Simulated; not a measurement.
# LuSb: how the settings move a relaxation

Question: which choices in the input matter for LuSb?

Method: reference: DFT, LDA, PAW with the program's default frozen-core files, scalar-relativistic; relaxation of cell and atoms.

**Experimental background.**

All the values come from films grown by molecular-beam epitaxy on GaSb(001) [1, 2]. The substrate's lattice parameter is about 0.7% larger than that of LuSb [2], so a coherent film would be under slight in-plane tension.

Shubnikov–de Haas (SdH) oscillations at 2 K give Fermi wavevectors for films of two thicknesses. From 40 to 20 monolayers, the hole pocket β at Γ shrinks from 0.1504 to 0.1436 Å⁻¹, while the electron pocket α at X, along its semi-minor axis, barely changes, from 0.112 to 0.1107 Å⁻¹ [1]. The source attributes the change in electronic structure to dimensional confinement [1]. The 40-monolayer values are therefore the ones to set beside a bulk calculation; the thinner film calls for a slab.

Effective masses come from two techniques. Thermal damping of the SdH oscillations gives 0.19 mₑ for α and 0.22 mₑ for β in a 14.2 nm film [2]. These are cyclotron masses, to be compared with a calculated orbital average. Parabolic fits to photoemission bands give masses along single directions: 0.09 and 1.02 mₑ along the minor and major axes of α, 0.26 mₑ for β along [100], and 0.45 and 0.36 mₑ for the hole pocket δ along [100] and [110] [2]. Spin–orbit coupling is essential in calculating the hole masses, since it splits the Sb 5p bands at Γ by several tenths of an eV.

A Bloch–Grüneisen description of the resistivity gives a Debye temperature of 267 K, far below that of single crystals [2]. It comes from a thin film with growth defects and is doubtful as a test of bulk phonons.

Sources

[1] "Controlling magnetoresistance by tuning semimetallicity through dimensional confinement and heteroepitaxy" (2020, arXiv:2002.06167)
[2] "Weak antilocalization in quasi-two-dimensional electronic states of epitaxial LuSb thin films" (2019, arXiv:1902.00048)

This is context; the session makes no direct comparison.

### Step 1. The starting structure

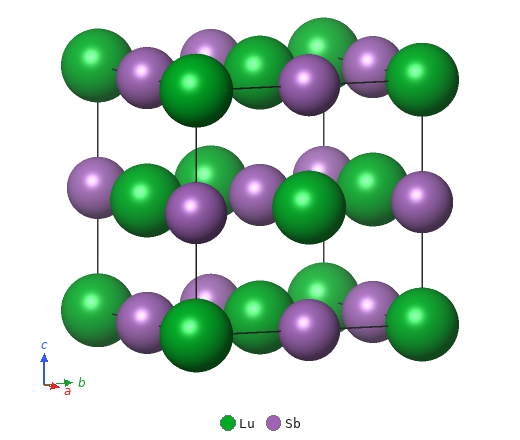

The starting structure, seen slightly off an axis (lutetium green, antimony purple). Atoms on the faces are drawn again on the opposite ones. The cell drawn here is the conventional one.

Structure file:

```cif
data_structure
_symmetry_space_group_name_H-M 'P 1'
_symmetry_Int_Tables_number 1
_cell_length_a 4.2983
_cell_length_b 4.2983
_cell_length_c 4.2983
_cell_angle_alpha 60.000
_cell_angle_beta 60.000
_cell_angle_gamma 60.000
_cell_volume 56.15
loop_
_atom_site_label
_atom_site_type_symbol
_atom_site_fract_x
_atom_site_fract_y
_atom_site_fract_z
_atom_site_occupancy
Lu1 Lu 0.00000 0.00000 0.00000 1
Sb1 Sb 0.50000 0.50000 0.50000 1
```

### Step 2. Baseline

Contents of input.yaml:

```yaml
crystal:
  lattice:
    - [0.0, 3.0393308489, 3.0393308489]
    - [3.0393308489, 0.0, 3.0393308489]
    - [3.0393308489, 3.0393308489, 0.0]
  atoms:
    - { symbol: Lu, position: [0.0, 0.0, 0.0] }
    - { symbol: Sb, position: [0.5, 0.5, 0.5] }
kpoints:
  mp_grid: { grid: [12, 12, 12] }
scf:
  occupations: { method: fermi_dirac, width: 0.1 }
hamiltonian:
  xc: lda
  pseudopotentials: { kind: paw }
relax:
  f_tol: 0.002
  max_steps: 80
  cell: {}
output:
  forces: true
  stress: true
```

The run is started by

```sh
dft run input.yaml --threads 1 --pin off --max-ram 3072MiB --backend cpu --events-out ev --progress --plain --runs-dir out
```

The main lines of its log:

```text
[...]
Basis set: ecut = 420 eV, 1067 PW (Γ)
[...]
k-points: 72 of 1728
[...]
SCF iter   1: F=—  HF=-20830.863641 eV  |F-HF|=—  |Δ(HF+E_count)|=         —  Δρ=5.41e-3  dr2=6.57e-3  ethr=1.77e-3  ⟨swp⟩=5.2  Hψ=8185  notcnv=0
preconditioner: auto → Kerker (q_TF=auto, 2.578 Å⁻¹)  [metal: Δε(μ)=0.154 eV  Ē_g=17.256 eV  σ=0.100 eV  W_gap=0.36  n_scr=14 (ndim 8)  ℏωp=30.5 eV  f_vac=0.000  D(μ)=0.28/eV (n_scr^D=0)]
SCF iter   2: F=—  HF=-20830.859921 eV  |F-HF|=—  |Δ(HF+E_count)|=   3.72e-3  Δρ=3.04e-3  dr2=2.44e-3  ethr=1.64e-5  ⟨swp⟩=2.7  Hψ=4544  notcnv=0
[...]
relax step   1: F+E_penalty+E_count = -20830.85863637 eV  Δ(F+E_penalty+E_count) = +0.000e0 eV  max|allowed force component| = 2.800e-29 eV/Å  Δτ_max = 0.0000 Å  P = -4.716 GPa  Ω = 56.152 Å³  (8 SCF iters, dr2 threshold 1.00e-7 eV, accepted)
[...]
Basis set: ecut = 420 eV, 941 PW (Γ)
[...]
relax step   2: F+E_penalty+E_count = -20830.87901401 eV  Δ(F+E_penalty+E_count) = -2.038e-2 eV  max|allowed force component| = 2.107e-29 eV/Å  Δτ_max = 0.0000 Å  P = +4.986 GPa  Ω = 49.029 Å³  energy of the carried Pulay correction = +1.833e-3 eV  (8 SCF iter
[...]
Basis set: ecut = 420 eV, 965 PW (Γ)
[...]
relax step   3: F+E_penalty+E_count = -20830.92275102 eV  Δ(F+E_penalty+E_count) = -4.374e-2 eV  max|allowed force component| = 9.138e-30 eV/Å  Δτ_max = 0.0000 Å  P = -0.500 GPa  Ω = 52.448 Å³  energy of the carried Pulay correction = +9.233e-4 eV  (9 SCF iter
[...]
relax step   4: F+E_penalty+E_count = -20830.92340132 eV  Δ(F+E_penalty+E_count) = -6.503e-4 eV  max|allowed force component| = 2.357e-29 eV/Å  Δτ_max = 0.0000 Å  P = -0.044 GPa  Ω = 52.117 Å³  energy of the carried Pulay correction = +1.009e-3 eV  (6 SCF iter
[...]
relax step   5: F+E_penalty+E_count = -20830.92248666 eV  Δ(F+E_penalty+E_count) = +9.147e-4 eV  max|allowed force component| = 1.571e-29 eV/Å  Δτ_max = 0.0000 Å  P = -0.053 GPa  Ω = 52.117 Å³  stress off target by 5.27e-2 GPa  SCF on the basis re-selected at 
[...]
relax step   6: F+E_penalty+E_count = -20830.92250224 eV  Δ(F+E_penalty+E_count) = -1.558e-5 eV  max|allowed force component| = 2.656e-29 eV/Å  Δτ_max = 0.0000 Å  P = -0.002 GPa  Ω = 52.080 Å³  energy of the carried Pulay correction = +9.393e-6 eV  (5 SCF iter
[...]
SCF iter   5: F=—  HF=-20830.922484 eV  |F-HF|=—  |Δ(HF+E_count)|=  4.00e-11  Δρ=2.54e-7  dr2=4.85e-11  ethr=1.00e-12  ⟨swp⟩=2.0  Hψ=2293  notcnv=0
SCF iter   6: F=-20830.922484 eV  HF=-20830.922484 eV  |F-HF|=1.46e-11  |Δ(HF+E_count)|=  3.64e-12  Δρ=1.44e-7  dr2=8.44e-12  ethr=1.00e-12  ⟨swp⟩=7.0  Hψ=12768  notcnv=0
[...]
relax step   7: F+E_penalty+E_count = -20830.92248380 eV  Δ(F+E_penalty+E_count) = +1.844e-5 eV  max|allowed force component| = 2.376e-29 eV/Å  Δτ_max = 0.0000 Å  P = -0.002 GPa  Ω = 52.080 Å³  stress off target by 1.71e-3 GPa  SCF on the basis re-selected at 
[...]
SCF converged after 6 iterations
Free energy (F): -20830.922484 eV
[...]
E sigma→0 (E₀):  -20830.917325 eV
[...]
Fermi energy:    13.175654 eV
[...]
  P = ⅓ Tr σ = -0.0017 GPa (-0.017 kbar)
--- Relaxed structure (5 steps of the walk, 5 accepted, 2 SCFs on fresh bases) ---
[...]
```

It took 36 s on 1 thread of Arm Neoverse V2, shared host; peak memory 0.39 GiB.

### Step 3. Variant: occupations.method tetrahedron, width left out

Edit input.yaml of step 2 so:

```diff
@@ -11,3 +11,3 @@
 scf:
-  occupations: { method: fermi_dirac, width: 0.1 }
+  occupations: { method: tetrahedron }
 hamiltonian:
@@ -22 +22,5 @@
   stress: true
+  write_density: true
+  write_potential: true
+  elf: true
+  volumetric_format: npy
```

The run is started by

```sh
dft run input.yaml --threads 1 --pin off --max-ram 3072MiB --backend cpu --events-out ev --progress --plain --runs-dir out
```

The program printed, shortened:

```text
Warning: relax: with tetrahedron occupations the Hellmann–Feynman forces and the energy need not agree along the walk (scf.occupations.method in the input reference, under Limitations); prefer a smearing scheme for the relaxation and re-run the relaxed geometry with tetrahedron [...]
Warning: output.forces, output.stress, relax.cell or npt_langevin: where a Kohn–Sham band that disperses or a degenerate level is filled in part under the method tetrahedron, the forces or the stress that this run publishes need not agree with its energy (scf.occupations.method in the [...]
Pseudopotentials: kind: paw
Pseudopotential: Lu, paw, valence charge 25, recommended cutoff 420 eV (normal), Lu.paw
Pseudopotential: Sb, paw, valence charge 15, recommended cutoff 420 eV (normal), Sb.paw
Functional definition: SPW92
[...]
Crystal: 2 atoms, lattice volume = 56.152 Å³
Basis set: ecut = 420 eV, 1067 PW (Γ)
Bands: 24, of which v1, the nominal top of the filled ones, is band 20 counted from 1 (19 counted from 0)
Symmetry: 48 space group operations
Space group: Fm-3m (ITA 225), of the structure as read, at distance tolerance 3.8e-5 Å
k-points: 72 of 1728
[...]
SCF iter   1: F=—  HF=-20830.858597 eV  |F-HF|=—  |Δ(HF+E_count)|=         —  Δρ=5.41e-3  dr2=6.40e-3  ethr=1.77e-3  ⟨swp⟩=6.0  Hψ=8406  notcnv=0
[...]
relax step   1: F+E_penalty+E_count = -20830.85360227 eV  Δ(F+E_penalty+E_count) = +0.000e0 eV  max|allowed force component| = 2.222e-29 eV/Å  Δτ_max = 0.0000 Å  P = -4.667 GPa  Ω = 56.152 Å³  (11 SCF iters, accepted)
[...]
relax step   6: F+E_penalty+E_count = -20830.91760796 eV  Δ(F+E_penalty+E_count) = -2.789e-5 eV  max|allowed force component| = 1.755e-29 eV/Å  Δτ_max = 0.0000 Å  P = -0.002 GPa  Ω = 52.110 Å³  energy of the carried Pulay correction = +9.550e-6 eV  (8 SCF iters, accepted)
[...]
relax step   7: F+E_penalty+E_count = -20830.91759329 eV  Δ(F+E_penalty+E_count) = +1.467e-5 eV  max|allowed force component| = 2.090e-29 eV/Å  Δτ_max = 0.0000 Å  P = -0.002 GPa  Ω = 52.110 Å³  stress off target by 1.78e-3 GPa  SCF on the basis re-selected at this cell (its energy is not [...]
SCF converged after 4 iterations
Stability not checked: this state was not tested for a lower state beside it, because cold or Methfessel-Paxton smearing, or corrected tetrahedra, fill the levels in a way that the test cannot read (fill_not_monotonic; see scf.lower_state_search)
Free energy (F): -20830.917593 eV
[...]
E sigma→0 (E₀):  -20830.917593 eV
Entropy (-TS):   -0.000005 eV (-0.002 meV/atom)
Fermi energy:    13.205665 eV
[...]
--- Forces (eV/Å), atoms counted from 1 ---
  atom   1  Lu    -0.00000000    -0.00000000    -0.00000000
  atom   2  Sb     0.00000000    -0.00000000     0.00000000
[...]
--- Stress (GPa, compression-positive) ---
       -0.001783      -0.000000      -0.000000
       -0.000000      -0.001783       0.000000
       -0.000000       0.000000      -0.001783
  P = ⅓ Tr σ = -0.0018 GPa (-0.018 kbar)
--- Band table (eV; the first three rows and the last of 72) ---
[... band rows left out ...]
[...]
--- Relaxed structure (5 steps of the walk, 5 accepted, 2 SCFs on fresh bases) ---
  F+E_penalty+E_count = -20830.91759329 eV   max|allowed force component| = 2.090e-29 eV/Å   (the final SCF, on the basis selected at the relaxed cell)
  cell:  # Å, volume = 52.1100 Å³
    - [-1.745164920884909e-33, 2.964583049500667, 2.964583049500667]
    - [2.964583049500667, -2.0883063819888823e-33, 2.964583049500667]
    - [2.964583049500667, 2.964583049500667, -4.72118064922982e-34]
  atoms:
    - { symbol: Lu, position: [-1.3201438903008954e-35, 9.241007232101676e-36, 1.4521582793287966e-35] }
    - { symbol: Sb, position: [0.5, 0.5, 0.5] }
```

Run time: 42 s. Hardware: 1 thread of Arm Neoverse V2, shared host; peak memory 0.39 GiB.

Changing the smearing hardly moves the energy: -0.1 meV/atom.

### Step 4. Changed: occupations.method tetrahedron_uncorrected, xc pbesol, spin_polarized true, width left out

Edit input.yaml of step 2 so:

```diff
@@ -11,5 +11,5 @@
 scf:
-  occupations: { method: fermi_dirac, width: 0.1 }
+  occupations: { method: tetrahedron_uncorrected }
 hamiltonian:
-  xc: lda
+  xc: pbesol
   pseudopotentials: { kind: paw }
@@ -22 +22,3 @@
   stress: true
+magnetization:
+  spin_polarized: true
```

The run is started by

```sh
dft run input.yaml --threads 1 --pin off --max-ram 3072MiB --backend cpu --events-out ev --progress --plain --runs-dir out
```

The program printed, shortened:

```text
Warning: relax: with tetrahedron occupations the Hellmann–Feynman forces and the energy need not agree along the walk (scf.occupations.method in the input reference, under Limitations); prefer a smearing scheme for the relaxation and re-run the relaxed geometry with tetrahedron [...]
[... 3 set-up lines as earlier in the session ...]
Functional definition: PBEsol
[...]
Crystal: 2 atoms, lattice volume = 56.152 Å³
Basis set: ecut = 420 eV, 1067 PW (Γ), exchange–correlation on 60×60×60 points (8 copies of the dense FFT grid, shifted against one another)
Bands: 24, of which v1, the nominal top of the filled ones, is band 20 counted from 1 (19 counted from 0)
[... 2 set-up lines as earlier in the session ...]
k-points: 72 of 1728
[...]
E sigma→0 (E₀):  -21021.615844 eV
Entropy (-TS):   -0.000013 eV (-0.006 meV/atom)
Fermi energy:    12.842469 eV
[...]
--- Forces (eV/Å), atoms counted from 1 ---
  atom   1  Lu    -0.00000000     0.00000000    -0.00000000
  atom   2  Sb     0.00000000    -0.00000000    -0.00000000
[...]
--- Stress (GPa, compression-positive) ---
       -0.009068      -0.000000      -0.000000
       -0.000000      -0.009068      -0.000000
       -0.000000      -0.000000      -0.009068
  P = ⅓ Tr σ = -0.0091 GPa (-0.091 kbar)
--- Band table (eV; the first three rows and the last of 144) ---
[... band rows left out ...]
[...]
--- Relaxed structure (4 steps of the walk, 4 accepted, 1 SCFs on fresh bases) ---
  F+E_penalty+E_count = -21021.61584409 eV   max|allowed force component| = 1.933e-29 eV/Å   (the final SCF, on the basis selected at the relaxed cell)
  cell:  # Å, volume = 53.9748 Å³
    - [-2.292917414803016e-34, 2.999533166683226, 2.999533166683226]
    - [2.999533166683226, -1.4266528129693442e-33, 2.999533166683226]
    - [2.999533166683226, 2.999533166683226, 7.807424049513454e-35]
  atoms:
    - { symbol: Lu, position: [-4.620503615860981e-36, 4.290467643232395e-36, 4.290467643270216e-36] }
    - { symbol: Sb, position: [0.5, 0.5, 0.5] }
```

It took 33 s on 1 thread of Arm Neoverse V2, shared host; peak memory 0.44 GiB.

A change of functional puts the total energy on another scale; the final volume goes from 52.08 to 53.97 Å³. The smearing and spin polarisation changed too.

### Step 5. All runs together

| run | ending | energy change | pressure (GPa) | gap (eV) | force (eV/Å) | cycles | time |
| --- | --- | --- | --- | --- | --- | --- | --- |
| reference | converged | 0 | 0.0 | 0.00 | 0.00 | 50 | 36 s |
| 1: occupations.method tetrahedron, width left out | converged | -0.1 meV/atom (σ→0) | 0.0 | 0.00 | 0.00 | 60 | 42 s |
| 2: occupations.method tetrahedron_uncorrected, xc pbesol, spin_polarized true, width left out | converged | not comparable | 0.0 | 0.00 | 0.00 | 44 | 33 s |

Times don't compare one to one where runs were asked for different outputs or read a saved state (see the inputs); cycles may leave out searches for a lower state.

What this shows: «occupations.method tetrahedron, width left out» moves the energy by -0.1 meV/atom.
